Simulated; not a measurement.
Run report: Al$_{3}$Cu$_{11}$, geometry relaxation (part 1 of 2)

Al$_{3}$Cu$_{11}$ (slab, 14 atoms in the cell), computed with DFT PBE, scalar-relativistic, plane waves, PAW, no spin polarisation.

The structure derives from a Materials Project entry. The input holds or restrains some coordinates. Forces given for the steps count only the free coordinates. It belongs to a series of runs on one base structure; here: clean slab, lower half held.

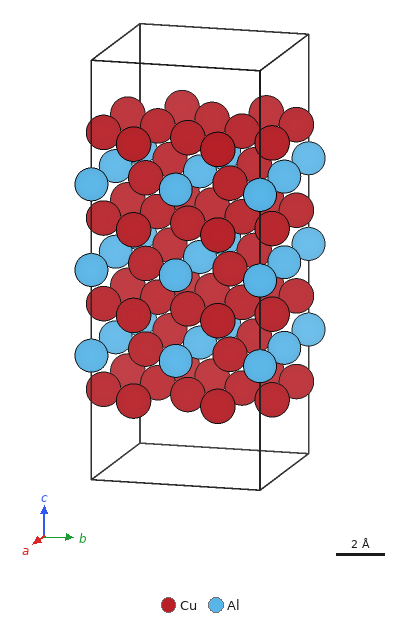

**Figure 1.** The input geometry (spheres-only view of the 2 × 2 repeat of the cell, with the vacuum cut short, seen slightly off an axis). An atom can appear more than once, as a periodic image.

The input:
```yaml
crystal:
  lattice:
    - [3.6869279073, 0.0, 0.0]
    - [0.0, 3.6869279073, 0.0]
    - [0.0, 0.0, 28.0607837219]
  atoms:
    - { symbol: Cu, position: [0.5, 0.0, 0.3029138489] }
    - { symbol: Cu, position: [0.0, 0.5, 0.3029138489] }
    - { symbol: Al, position: [0.0, 0.0, 0.3686092326] }
    - { symbol: Cu, position: [0.5, 0.5, 0.3686092326] }
    - { symbol: Cu, position: [0.5, 0.0, 0.4343046163] }
    - { symbol: Cu, position: [0.0, 0.5, 0.4343046163] }
    - { symbol: Al, position: [0.0, 0.0, 0.5] }
    - { symbol: Cu, position: [0.5, 0.5, 0.5] }
    - { symbol: Cu, position: [0.5, 0.0, 0.5656953837] }
    - { symbol: Cu, position: [0.0, 0.5, 0.5656953837] }
    - { symbol: Al, position: [0.0, 0.0, 0.6313907674] }
    - { symbol: Cu, position: [0.5, 0.5, 0.6313907674] }
    - { symbol: Cu, position: [0.5, 0.0, 0.6970861511] }
    - { symbol: Cu, position: [0.0, 0.5, 0.6970861511] }
basis:
  ecutwfc: 420
kpoints:
  mp_grid: { grid: [8, 8, 1] }
hamiltonian:
  xc: pbe
scf:
  occupations: { method: gaussian, width: 0.1 }
output:
  forces: true
  eigenvalues: true
  write_density: true
  write_potential: true
  elf: true
  volumetric_format: npy
relax:
  adjacent_minimum: "off"
  f_tol: 0.03
  max_steps: 70
  constraints: [{ sites: [0, 1, 2, 3, 4, 5] }]
efield:
  axis: 3
  dipole_correction: true
  ramp_width: 0.04
```

Run on 2 threads of Intel Xeon (Granite Rapids), 32 GiB of memory available, shared host.

Run as:
```bash
dft run input.yaml --threads 2 --pin off --max-ram 5120MiB --backend cpu --events-out ev --progress --plain --runs-dir out
```

Log:
```
Engine: dft, x86_64-unknown-linux-gnu
Pseudopotentials: kind: paw
Pseudopotential: Cu, paw, valence charge 19, recommended cutoff 420 eV (normal), Cu.paw
Pseudopotential: Al, paw, valence charge 3, recommended cutoff 420 eV (normal), Al.paw
Functional definition: PBE
  parameter kappa = 0.804
  parameter beta = 0.06672455060314922
  exchange = pbe_x(kappa = kappa, mu = beta*pi^2/3)
  correlation = pbe_c(beta = beta)
Crystal: 14 atoms, lattice volume = 381.443 Å³
Basis set: ecut = 420 eV, 7477 PW (Γ), exchange–correlation on 50×50×384 points (8 copies of the dense FFT grid, shifted against one another)
Bands: 131, of which v1, the nominal top of the filled ones, is band 109 counted from 1 (108 counted from 0)
Symmetry: 8 space group operations
k-points: 15 of 64
Non-local potential: Cu, projectors of the file, l = 0: 3, l = 1: 2, l = 2: 3, l = 3: 1
Non-local potential: Al, projectors of the file, l = 0: 2, l = 1: 2, l = 2: 1
PAW form: soft (Blöchl's): semilocal exchange-correlation on the pseudo side does not see the compensation charge
PAW one-centre angular grid: Cu, 590 points (default); XC on 64 Gauss nodes
PAW one-centre angular grid: Al, 110 points (default); XC on 64 Gauss nodes
Initial density: superposition of atomic densities (neutral atoms: chi_scale 0, normalization atom), corrected by the library's trained network
Initial wavefunctions: pseudopotential atomic-orbital guess
Functional: x = pbe(κ = 0.804, μ = 0.2195149727645171), c = pbe(β = 0.06672455060314922)
SCF iter   1: F=—  HF=-74489.104343 eV  |F-HF|=—  |Δ(HF+E_count)|=         —  Δρ=4.57e-3  dr2=1.53e-1  ethr=1.77e-3  p=0.000 e·Å  D=3.28e-13 V/Å  ΔV_dip=-0.00 eV  dr2_dipole=2.43e-9  V_vac-E_F(+/−)=4.62/4.62 eV  ⟨swp⟩=8.9  Hψ=8863  notcnv=0  defer=65
efield: sawtooth ramp at fractional position 0.9800 (placed from the atoms, in the widest stretch of the axis that holds none; the zero of the levels goes with the place), width 0.0400; the density the first Hamiltonian is built on has a dipole p = 0.000 e·Å; the dipole correction subtracts the counter field D = 3.28e-13 V/Å, which shifts the + side's vacuum level by -0.00 eV against the − side's; the planar-averaged density in the ramp window peaks in size at 1.9e-5 e/Å³
preconditioner: auto → LDOS  [insulator: Δε(μ)=0.171 eV  Ē_g=7.790 eV  σ=0.100 eV  W_gap=0.74  n_scr=110 (ndim 8)  ℏωp=21.7 eV  f_vac=0.502  D(μ)=1.78/eV (n_scr^D=8)  ε∞_Penn≈8.7  β→1.0]
SCF iter   2: F=—  HF=-74489.204888 eV  |F-HF|=—  |Δ(HF+E_count)|=   1.01e-1  Δρ=1.38e-2  dr2=5.85e-1  ethr=7.01e-5  p=0.000 e·Å  D=3.20e-6 V/Å  ΔV_dip=-0.00 eV  dr2_dipole=1.16e-9  V_vac-E_F(+/−)=4.44/4.44 eV  ⟨swp⟩=2.1  Hψ=3932  notcnv=0  defer=220
SCF iter   3: F=—  HF=-74489.126723 eV  |F-HF|=—  |Δ(HF+E_count)|=   7.82e-2  Δρ=4.68e-3  dr2=4.83e-2  ethr=7.01e-5  p=-0.000 e·Å  D=-1.62e-6 V/Å  ΔV_dip=0.00 eV  dr2_dipole=3.50e-12  V_vac-E_F(+/−)=4.49/4.49 eV  ⟨swp⟩=2.1  Hψ=3500  notcnv=0  defer=220
SCF iter   4: F=—  HF=-74489.114538 eV  |F-HF|=—  |Δ(HF+E_count)|=   1.22e-2  Δρ=2.03e-4  dr2=7.50e-4  ethr=2.21e-5  p=-0.000 e·Å  D=-3.74e-7 V/Å  ΔV_dip=0.00 eV  dr2_dipole=2.59e-9  V_vac-E_F(+/−)=4.49/4.49 eV  ⟨swp⟩=2.2  Hψ=3167  notcnv=0  defer=138
SCF iter   5: F=—  HF=-74489.114323 eV  |F-HF|=—  |Δ(HF+E_count)|=   2.15e-4  Δρ=3.13e-4  dr2=2.63e-4  ethr=3.44e-7  p=-0.000 e·Å  D=-1.18e-7 V/Å  ΔV_dip=0.00 eV  dr2_dipole=4.63e-10  V_vac-E_F(+/−)=4.48/4.48 eV  ⟨swp⟩=3.3  Hψ=4208  notcnv=0  defer=138
SCF iter   6: F=—  HF=-74489.114344 eV  |F-HF|=—  |Δ(HF+E_count)|=   2.12e-5  Δρ=3.42e-4  dr2=3.70e-4  ethr=1.21e-7  p=0.000 e·Å  D=1.36e-7 V/Å  ΔV_dip=-0.00 eV  dr2_dipole=1.12e-14  V_vac-E_F(+/−)=4.48/4.48 eV  ⟨swp⟩=2.1  Hψ=3117  notcnv=0  defer=138
SCF iter   7: F=—  HF=-74489.114301 eV  |F-HF|=—  |Δ(HF+E_count)|=   4.34e-5  Δρ=1.27e-4  dr2=5.35e-5  ethr=1.21e-7  p=0.000 e·Å  D=1.66e-7 V/Å  ΔV_dip=-0.00 eV  dr2_dipole=6.86e-12  V_vac-E_F(+/−)=4.48/4.48 eV  ⟨swp⟩=2.0  Hψ=2386  notcnv=0  defer=138
SCF iter   8: F=-74489.114290 eV  HF=-74489.114295 eV  |F-HF|=4.17e-6  |Δ(HF+E_count)|=   6.03e-6  Δρ=3.49e-5  dr2=4.31e-6  ethr=1.03e-8  p=0.000 e·Å  D=1.23e-7 V/Å  ΔV_dip=-0.00 eV  dr2_dipole=4.02e-12  V_vac-E_F(+/−)=4.48/4.48 eV  ⟨swp⟩=22.2  Hψ=21928  notcnv=0
SCF 1 converged in 8 iterations: F = -74489.114290 eV  dr2 = 4.31e-6
  greatest PAW one-centre occupation: 1.000 electrons in one spin orbital (limit 2), on the Cu atom at site 0 (counted from 0), in its partial waves of l = 0
relax step   1: F+E_penalty+E_count = -74489.11429041 eV  Δ(F+E_penalty+E_count) = +0.000e0 eV  max|allowed force component| = 4.294e-1 eV/Å  Δτ_max = 0.0000 Å  (8 SCF iters, dr2 threshold 2.25e-5 eV, accepted)
Initial density: handed on by an earlier stage of this run
Initial wavefunctions: those handed on with the density
iter 1 solved again at ethr=8.28e-6 eV; its pass at ethr=3.10e-3 eV (dr2=1.80e-2 eV) is discarded
SCF iter   1: F=—  HF=-74489.138780 eV  |F-HF|=—  |Δ(HF+E_count)|=         —  Δρ=2.25e-3  dr2=1.60e-2  ethr=8.28e-6  p=0.000 e·Å  D=2.05e-6 V/Å  ΔV_dip=-0.00 eV  dr2_dipole=3.01e-3  V_vac-E_F(+/−)=4.47/4.47 eV  ⟨swp⟩=2.1  Hψ=5744  notcnv=0  defer=220
efield: sawtooth ramp at fractional position 0.9800 (handed on by an earlier solve), width 0.0400; the density the first Hamiltonian is built on has a dipole p = 0.000 e·Å; the dipole correction subtracts the counter field D = 2.05e-6 V/Å, which shifts the + side's vacuum level by -0.00 eV against the − side's; the planar-averaged density in the ramp window peaks in size at 5.3e-6 e/Å³
preconditioner: auto → LDOS  [insulator: Δε(μ)=0.182 eV  Ē_g=7.776 eV  σ=0.100 eV  W_gap=0.79  n_scr=110 (ndim 8)  ℏωp=21.7 eV  f_vac=0.503  D(μ)=2.10/eV (n_scr^D=8)  ε∞_Penn≈8.8  β→1.0]
SCF iter   2: F=—  HF=-74489.146051 eV  |F-HF|=—  |Δ(HF+E_count)|=   7.27e-3  Δρ=4.85e-3  dr2=5.93e-2  ethr=7.32e-6  p=0.000 e·Å  D=1.54e-5 V/Å  ΔV_dip=-0.00 eV  dr2_dipole=1.48e-3  V_vac-E_F(+/−)=4.48/4.48 eV  ⟨swp⟩=2.7  Hψ=3362  notcnv=0  defer=220  recentre
SCF iter   3: F=—  HF=-74489.136788 eV  |F-HF|=—  |Δ(HF+E_count)|=   9.26e-3  Δρ=1.68e-3  dr2=8.67e-3  ethr=7.32e-6  p=0.001 e·Å  D=6.18e-4 V/Å  ΔV_dip=-0.02 eV  dr2_dipole=1.13e-3  V_vac-E_F(+/−)=4.45/4.47 eV  ⟨swp⟩=2.5  Hψ=3443  notcnv=0  defer=220
SCF iter   4: F=—  HF=-74489.135221 eV  |F-HF|=—  |Δ(HF+E_count)|=   1.57e-3  Δρ=6.96e-5  dr2=4.26e-5  ethr=3.98e-6  p=0.002 e·Å  D=9.46e-4 V/Å  ΔV_dip=-0.03 eV  dr2_dipole=1.89e-5  V_vac-E_F(+/−)=4.45/4.48 eV  ⟨swp⟩=2.0  Hψ=3232  notcnv=0  defer=220
SCF iter   5: F=-74489.135218 eV  HF=-74489.135227 eV  |F-HF|=9.42e-6  |Δ(HF+E_count)|=   5.74e-6  Δρ=5.34e-5  dr2=1.08e-5  ethr=5.29e-9  p=0.002 e·Å  D=1.05e-3 V/Å  ΔV_dip=-0.03 eV  dr2_dipole=4.32e-7  V_vac-E_F(+/−)=4.45/4.48 eV  ⟨swp⟩=20.7  Hψ=22195  notcnv=0
SCF 2 converged in 5 iterations: F = -74489.135218 eV  dr2 = 1.08e-5
  greatest PAW one-centre occupation: 1.000 electrons in one spin orbital (limit 2), on the Cu atom at site 1 (counted from 0), in its partial waves of l = 0
relax step   2: F+E_penalty+E_count = -74489.13521769 eV  Δ(F+E_penalty+E_count) = -2.093e-2 eV  max|allowed force component| = 2.444e-1 eV/Å  Δτ_max = 0.0311 Å  (5 SCF iters, dr2 threshold 1.15e-5 eV, accepted)
SCF iter   1: F=—  HF=-74489.149244 eV  |F-HF|=—  |Δ(HF+E_count)|=         —  Δρ=2.74e-3  dr2=2.54e-2  ethr=1.02e-4  p=0.002 e·Å  D=1.05e-3 V/Å  ΔV_dip=-0.03 eV  dr2_dipole=5.83e-3  V_vac-E_F(+/−)=4.44/4.47 eV  ⟨swp⟩=3.3  Hψ=3623  notcnv=0  defer=220
efield: sawtooth ramp at fractional position 0.9800 (handed on by an earlier solve), width 0.0400; the density the first Hamiltonian is built on has a dipole p = 0.002 e·Å; the dipole correction subtracts the counter field D = 1.05e-3 V/Å, which shifts the + side's vacuum level by -0.03 eV against the − side's; the planar-averaged density in the ramp window peaks in size at 7.3e-6 e/Å³
preconditioner: auto → LDOS  [insulator: Δε(μ)=0.153 eV  Ē_g=7.792 eV  σ=0.100 eV  W_gap=0.71  n_scr=110 (ndim 8)  ℏωp=21.7 eV  f_vac=0.504  D(μ)=2.41/eV (n_scr^D=8)  ε∞_Penn≈8.7  β→1.0]
SCF iter   2: F=—  HF=-74489.158560 eV  |F-HF|=—  |Δ(HF+E_count)|=   9.32e-3  Δρ=5.63e-3  dr2=8.10e-2  ethr=1.17e-5  p=0.003 e·Å  D=1.26e-3 V/Å  ΔV_dip=-0.04 eV  dr2_dipole=3.11e-3  V_vac-E_F(+/−)=4.45/4.48 eV  ⟨swp⟩=2.7  Hψ=3938  notcnv=0  defer=220  recentre
SCF iter   3: F=—  HF=-74489.146196 eV  |F-HF|=—  |Δ(HF+E_count)|=   1.24e-2  Δρ=2.04e-3  dr2=1.18e-2  ethr=1.17e-5  p=0.004 e·Å  D=1.82e-3 V/Å  ΔV_dip=-0.05 eV  dr2_dipole=1.02e-3  V_vac-E_F(+/−)=4.42/4.47 eV  ⟨swp⟩=2.4  Hψ=3389  notcnv=0  defer=220
SCF iter   4: F=—  HF=-74489.144159 eV  |F-HF|=—  |Δ(HF+E_count)|=   2.04e-3  Δρ=1.97e-4  dr2=1.60e-4  ethr=5.43e-6  p=0.004 e·Å  D=2.07e-3 V/Å  ΔV_dip=-0.06 eV  dr2_dipole=4.76e-5  V_vac-E_F(+/−)=4.42/4.48 eV  ⟨swp⟩=2.0  Hψ=3018  notcnv=0  defer=220
SCF iter   5: F=—  HF=-74489.143975 eV  |F-HF|=—  |Δ(HF+E_count)|=   1.84e-4  Δρ=5.83e-5  dr2=2.28e-5  ethr=7.35e-8  p=0.005 e·Å  D=2.21e-3 V/Å  ΔV_dip=-0.06 eV  dr2_dipole=1.15e-5  V_vac-E_F(+/−)=4.41/4.48 eV  ⟨swp⟩=3.0  Hψ=3394  notcnv=0  defer=220
SCF iter   6: F=—  HF=-74489.143987 eV  |F-HF|=—  |Δ(HF+E_count)|=   1.13e-5  Δρ=1.15e-4  dr2=3.12e-5  ethr=1.05e-8  p=0.005 e·Å  D=2.30e-3 V/Å  ΔV_dip=-0.06 eV  dr2_dipole=4.36e-9  V_vac-E_F(+/−)=4.41/4.48 eV  ⟨swp⟩=2.0  Hψ=3324  notcnv=0  defer=220
SCF iter   7: F=-74489.143980 eV  HF=-74489.143982 eV  |F-HF|=1.60e-6  |Δ(HF+E_count)|=   4.82e-6  Δρ=2.39e-5  dr2=2.15e-6  ethr=1.71e-9  p=0.005 e·Å  D=2.32e-3 V/Å  ΔV_dip=-0.07 eV  dr2_dipole=1.58e-7  V_vac-E_F(+/−)=4.41/4.48 eV  ⟨swp⟩=18.3  Hψ=20009  notcnv=0
SCF 3 converged in 7 iterations: F = -74489.143980 eV  dr2 = 2.15e-6
relax step   3: F+E_penalty+E_count = -74489.14398017 eV  Δ(F+E_penalty+E_count) = -8.762e-3 eV  max|allowed force component| = 1.045e-2 eV/Å  Δτ_max = 0.0370 Å  (7 SCF iters, dr2 threshold 3.73e-6 eV, accepted)
iter 1 solved again at ethr=9.54e-10 eV; its pass at ethr=3.10e-3 eV (dr2=2.08e-6 eV) is discarded
SCF iter   1: F=—  HF=-74489.143882 eV  |F-HF|=—  |Δ(HF+E_count)|=         —  Δρ=2.40e-5  dr2=2.08e-6  ethr=9.54e-10  p=0.005 e·Å  D=2.32e-3 V/Å  ΔV_dip=-0.07 eV  dr2_dipole=1.46e-7  V_vac-E_F(+/−)=4.41/4.48 eV  ⟨swp⟩=1.0  Hψ=4650  notcnv=0
efield: sawtooth ramp at fractional position 0.9800 (handed on by an earlier solve), width 0.0400; the density the first Hamiltonian is built on has a dipole p = 0.005 e·Å; the dipole correction subtracts the counter field D = 2.32e-3 V/Å, which shifts the + side's vacuum level by -0.07 eV against the − side's; the planar-averaged density in the ramp window peaks in size at 7.0e-6 e/Å³
preconditioner: auto → LDOS  [insulator: Δε(μ)=0.151 eV  Ē_g=7.792 eV  σ=0.100 eV  W_gap=0.71  n_scr=110 (ndim 8)  ℏωp=21.7 eV  f_vac=0.504  D(μ)=2.41/eV (n_scr^D=8)  ε∞_Penn≈8.7  β→1.0]
SCF iter   2: F=—  HF=-74489.143984 eV  |F-HF|=—  |Δ(HF+E_count)|=   1.02e-4  Δρ=6.96e-5  dr2=1.22e-5  ethr=9.54e-10  p=0.005 e·Å  D=2.36e-3 V/Å  ΔV_dip=-0.07 eV  dr2_dipole=5.55e-7  V_vac-E_F(+/−)=4.41/4.48 eV  ⟨swp⟩=2.9  Hψ=3390  notcnv=0
SCF iter   3: F=—  HF=-74489.143982 eV  |F-HF|=—  |Δ(HF+E_count)|=   1.67e-6  Δρ=1.60e-5  dr2=6.33e-7  ethr=9.54e-10  p=0.005 e·Å  D=2.35e-3 V/Å  ΔV_dip=-0.07 eV  dr2_dipole=1.87e-9  V_vac-E_F(+/−)=4.41/4.48 eV  ⟨swp⟩=2.8  Hψ=3353  notcnv=0
SCF iter   4: F=-74489.143982 eV  HF=-74489.143982 eV  |F-HF|=3.55e-8  |Δ(HF+E_count)|=   1.10e-7  Δρ=2.51e-6  dr2=3.91e-8  ethr=4.59e-11  p=0.005 e·Å  D=2.36e-3 V/Å  ΔV_dip=-0.07 eV  dr2_dipole=1.20e-8  V_vac-E_F(+/−)=4.41/4.48 eV  ⟨swp⟩=12.4  Hψ=15972  notcnv=0
SCF 4 converged in 4 iterations: F = -74489.143982 eV  dr2 = 3.91e-8
relax step   4: F+E_penalty+E_count = -74489.14398212 eV  Δ(F+E_penalty+E_count) = -1.954e-6 eV  max|allowed force component| = 1.021e-2 eV/Å  Δτ_max = 0.0000 Å  (4 SCF iters, accepted)
```

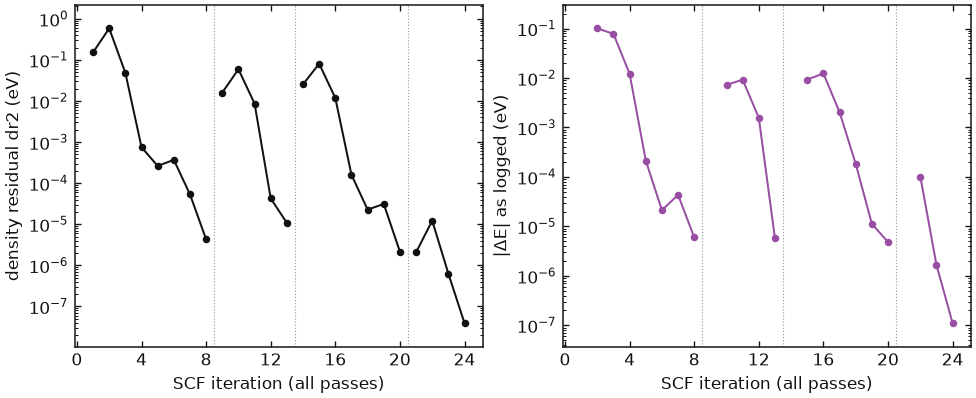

**Figure 2.** Convergence of the self-consistent field: density residual dr2 and size of the energy change against the SCF iteration. The dotted lines part the SCF passes of the relaxation: geometry steps, rejected trials and re-solves on a re-selected basis. The passes take 8, 5, 7 and 4 iterations.

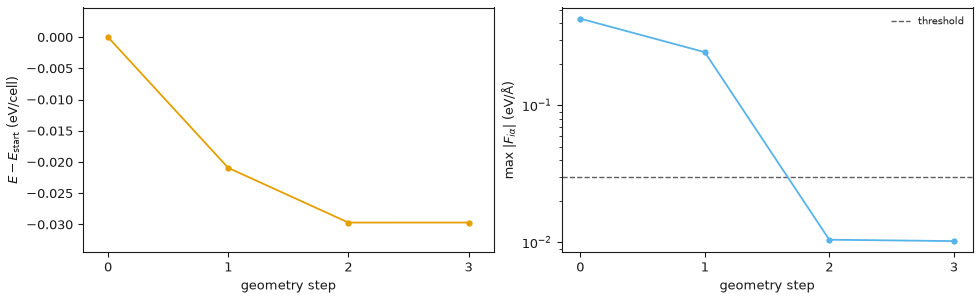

**Figure 3.** Progress of the restrained relaxation, step by step (the first geometry is step 0 here and step 1 in the log).

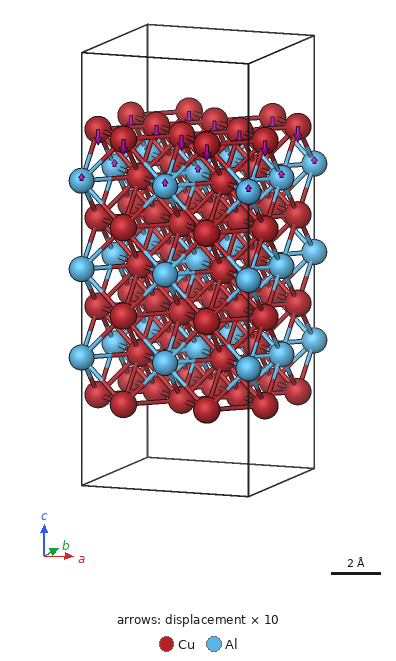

**Figure 4.** The starting structure with the displacements as pink arrows, magnified 10 times (ball-and-stick view of the 2 × 2 repeat of the cell, with the vacuum cut short, seen slightly off an axis). The largest moves, 0.068 Å, are those of Cu13 and Cu14. Largest moves by element: Cu 0.068 Å, Al 0.033 Å. The cell stays as it was. Distances before and after: Al11–Cu13 2.607 → 2.537 Å, Cu12–Cu13 2.607 → 2.555 Å, Cu10–Al11 2.607 → 2.621 Å, Cu10–Cu12 2.607 → 2.602 Å. The energy falls by 29.7 meV per cell of the calculation in 3 geometry steps. The largest force component goes from 0.43 to 0.01 eV/Å. (Atoms are counted from 1 in the order of the input.)

```
WARN: The output density's exchange-correlation potential varies sharply where the density is thin. Do not read a vacuum level from v_tot or v_xc, or from such a field of the output density. On a cell that repeats whose density bears no net charge and no dipole along the vacuum's axis use v_es (v_loc + v_h of the components); under efield.dipole_correction with no amplitude use v_es + v_field, which holds any external_charges[].barrier, or the levels of the report's work_function block, which leave it out; under a non-zero efield.amplitude the vacuum is tilted and has no level; on a cell that repeats and bears such a dipole with no correction it is tilted too, and efield.dipole_correction with no amplitude gives each side of its ramp a level where efield: is served; in a cell that repeats whose density bears a net charge (total_charge, or a fill off its count) it is curved and has none; of a slab under crystal.periodic whose density bears no net charge use v_es, which has a level on each side, short of where the two are joined; of another it falls or rises all the way out and has none; of a slab beside external_charges read slab_vacuum_level instead, which it has where they leave it neutral. The grid or the basis barely resolves most such structure, and the values can differ between equally converged runs; as a rule a tighter scf.convergence.dr2_threshold does not remove it. Where the density itself ripples (under the LDA too) a higher basis.ecutwfc lessens it. The files hold the spikes' plane waves up to the density's cutoff. Files: v_tot_of_output_density and the like, and their columns of v_z.tsv (output.write_potential); v_xc_of_output_density and the like, and their columns of v_comp_z.tsv (output.write_potential_components). Measured: with its Gaussian average of σ = 0.25 Å subtracted twice, the exchange-correlation potential is over 0.1 eV at 4 of the grid points where the equally averaged density (valence and model cores) is under 1e-3 e/Å³, and 0.142 eV at the most among them, at an averaged density of 9.5e-9 e/Å³. See output.write_potential in the manual, Limitations
SCF converged after 4 iterations
Free energy (F): -74489.143982 eV
Harris-Foulkes:  -74489.143982 eV  (|F-HF|=3.55e-8)
Internal energy: -74489.131947 eV  (E = F + TS)
E sigma→0 (E₀):  -74489.137964 eV
Entropy (-TS):   -0.012035 eV (-0.860 meV/atom)
Fermi energy:    4.457405 eV
Dipole field:    D = 0.002469 V/Å  (p = 0.005204 e·Å, saw-weighted, corrected)
Work function:   Φ+ = 4.4093 eV   Φ− = 4.4786 eV
Levels:          The Fermi level and band energies are counted from a zero that moves with the ramp; work functions are not
--- Per-component energies (eV) ---
  E_band       = -6573.670578
  E_kinetic    = 3366.742212
  E_local      = -465416.498976  (includes V_loc(G=0)·N_el)
  E_nonlocal   = 4320.937630
  E_hartree    = 228750.056899
  E_xc         = -1101.578478
  E_vxc        = -1354.204748  (∫ρ·V_xc dr)
  E_paw        = -19698.462776  (= ΣΔE_a)
  E_vpaw       = -4990.719095  (= ΣTr[D̂ρ^β])
  E_aug_tail   = 0.003057  (compensation charges beyond the density's cutoff)
  E_efield     = 0.000006  (sawtooth field / dipole correction)
  E_vefield    = 0.004148  (∫n·V_field dr)
  E_ewald      = 175289.668479
  E_smearing   = -0.012035  (= −TS)
  E_closure    = -0.000000  (closes the sum)
  Σ components = -74489.143982   (vs F -74489.143982, Δ=0.00e0)
```
